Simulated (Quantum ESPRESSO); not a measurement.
# CaCo2As2: energy over the lowest, ferro ++ against volume, fitted and tested on a withheld row

System: CaCo2As2, 1 Ca, 2 Co and 2 As in the cell, space group I4/mmm. From the study “How volume moves the moments of CaCo2As2”.

Method: PBE; plane waves with GBRV 1.5 PBE potentials (Quantum ESPRESSO 7.5). Settings shared by all rows: cutoff 544.23 eV, 10×10×10 k-mesh, fermi-dirac occupations, smearing width 0.05 eV.

Results; the value marked ? is withheld:

| volume (factor) | energy over the lowest, ferro ++ (meV an atom) |
| --- | --- |
| 0.92 | 76.19 |
| 0.96 | 27.69 |
| 1 | ? |
| 1.04 | 0.00 |
| 1.08 | 11.83 |

**Question.** What energy over the lowest, ferro ++ should the row at volume = 1 factor hold? Fit a suitable law to the other rows.

**Law.** Energy against volume follows the Birch–Murnaghan form, which is a polynomial in the Eulerian strain: second order (which fixes B′ at 4), a parabola in t = (V/1)^(−2/3) − 1. In symbols, E = c0 + c1 t + c2 t², with energy over the lowest, ferro ++ in meV an atom.

**Fit.** Least squares on 4 rows gives c0 = 3.9002, c1 = 503.409 and c2 = 13287.2.

| volume (factor) | t | computed | fit | computed − fit |
| --- | --- | --- | --- | --- |
| 0.92 | 0.057162 | 76.19 | 76.091 | 0.099 |
| 0.96 | 0.027588 | 27.69 | 27.902 | -0.212 |
| 1.04 | -0.025808 | 0.00 | -0.242 | 0.242 |
| 1.08 | -0.050013 | 11.83 | 11.959 | -0.129 |

The slope vanishes at t = -0.01894, so the minimum lies at V = 1 × (1 + t)^(−3/2) = 1.029. That is the minimum of this magnetic state alone.

Shape and fractional positions are held, so this modulus can lie above that of a cell free to relax.

**Prediction.** At volume = 1 factor, t = 0, so the law predicts 3.900 meV an atom. The computed value is 3.97 meV an atom, 0.070 above the prediction. The row lies between fitted rows, so this is an interpolation.

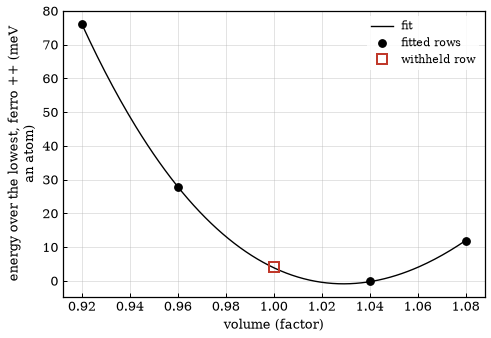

The rows, the fitted law and the withheld row.

Measured cost of this study's runs, whether or not they are used above (Quantum ESPRESSO's pw.x, SCF, CaCo2As2, 5 atoms, k-mesh 10×10×10, cutoff 544.2 eV), all on 4 MPI ranks of Intel Xeon at 2.70GHz, shared host:

| level | runs | wall time |
| --- | --- | --- |
| PBE, spin-polarised | 10 | 3.7 to 13 min each |
| PBE | 5 | 97 s to 2.8 min each |

[Hosts, paths, dates, database ids (printed as entryN), source tags and the programs' standing remarks are cut or masked in the printed files.]

[Where a cell is said to come from a database of computed structures, the database is the Materials Project.]
